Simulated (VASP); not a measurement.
# Infrared spectrum of ZrSe₂ from first principles

ZrSe₂, trigonal, space group P3̄m1 (No. 164); a = 3.732 Å and c = 6.140 Å. Zone-centre modes computed with PBEsol in VASP (10 × 10 × 6 k-points), at the computed lattice constants. Each line is drawn with a width of 6 cm⁻¹, chosen for the plot; the lines are those of transverse modes, and the longitudinal ones of polar modes lie higher.

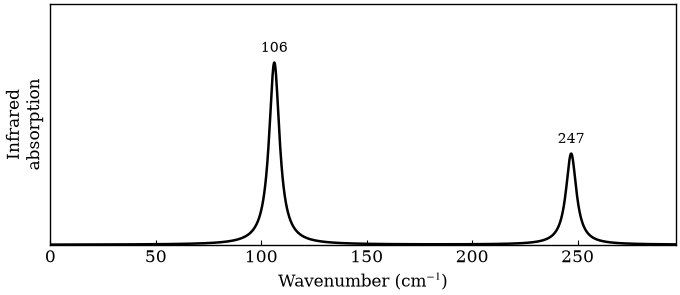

Of the 9 modes at the zone centre three are acoustic. The other 6 lie at four frequencies. The strongest infrared line is the one at 106.2 cm⁻¹.

Its layers are held together partly by dispersion forces, which PBEsol leaves out, so spacings and soft modes between them are uncertain.

Cost of the run (VASP, DFPT phonons and dielectric response, PBEsol, ZrSe2, 3 atoms, k-mesh 10×10×6, cutoff 450 eV): 8 min of wall time on 4 MPI ranks of AMD EPYC 7R43 (Zen 3), shared host.
